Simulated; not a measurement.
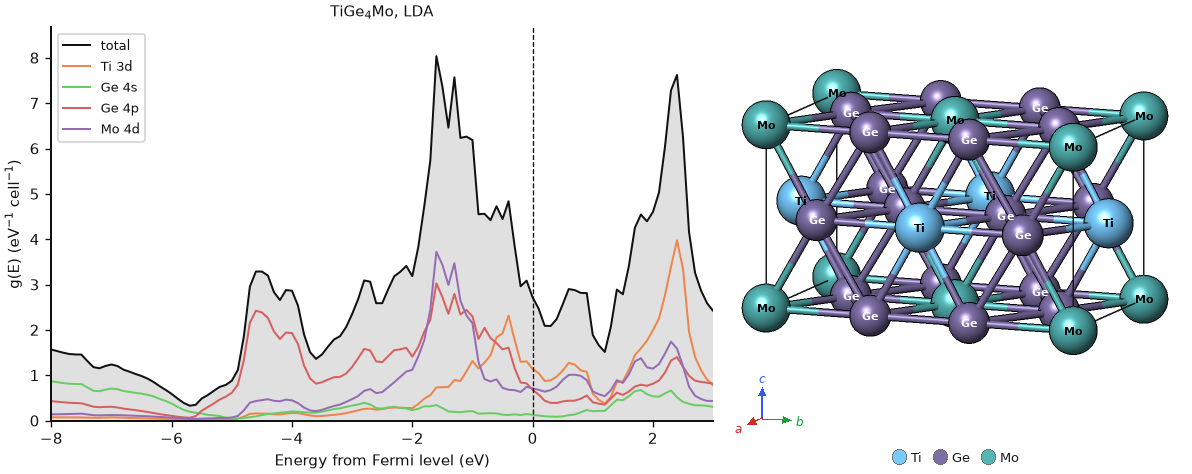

Density of states, beside the structure. Energies are counted from the Fermi level. The partial curves are projected on Löwdin-orthogonalised atomic shells.

System: TiGe₄Mo, space group Cmmm (No. 65), 6 atoms in the cell.

```cif
data_structure
_symmetry_space_group_name_H-M 'P 1'
_symmetry_Int_Tables_number 1
_cell_length_a 4.8316
_cell_length_b 4.8316
_cell_length_c 4.7292
_cell_angle_alpha 90.000
_cell_angle_beta 90.000
_cell_angle_gamma 121.040
_cell_volume 94.59
loop_
_atom_site_label
_atom_site_type_symbol
_atom_site_fract_x
_atom_site_fract_y
_atom_site_fract_z
_atom_site_occupancy
Ti1 Ti 0.50000 0.50000 0.50000 1
Ge1 Ge 0.66105 0.33895 0.00000 1
Ge2 Ge 0.16432 0.83568 0.50000 1
Ge3 Ge 0.33895 0.66105 0.00000 1
Ge4 Ge 0.83568 0.16432 0.50000 1
Mo1 Mo 0.00000 0.00000 0.00000 1
```

Level of theory: DFT LDA, scalar-relativistic, plane waves, PAW, no spin polarisation, 10×10×8 k mesh, 420 eV cutoff.

Question: What is the density of states at the Fermi level?

Answer: It is a metal. The density of states at the Fermi level is about 2.7 per eV and cell (mean within 0.25 eV), or 0.44 per atom.

Question: Which states dominate at the Fermi level?

Answer: By projected weight, the states within 0.3 eV of the Fermi level are Ti 3d (45 %), Ge 4p (25 %) and Mo 4d (25 %).

The structure is an invented one, so it need not be a known or stable phase. The cell is at −9 GPa in this functional.

Timing: the LDA single point behind this (6 atoms in its input) took 4.4 min of wall time on one thread of AMD EPYC (Zen 3), with a peak memory of 1.1 GiB. The command was `dft run input.yaml --threads 1 --pin off --max-ram 2560MiB --backend cpu --events-out ev --progress --plain --runs-dir out`. The host was shared with other jobs. The program was a development build.
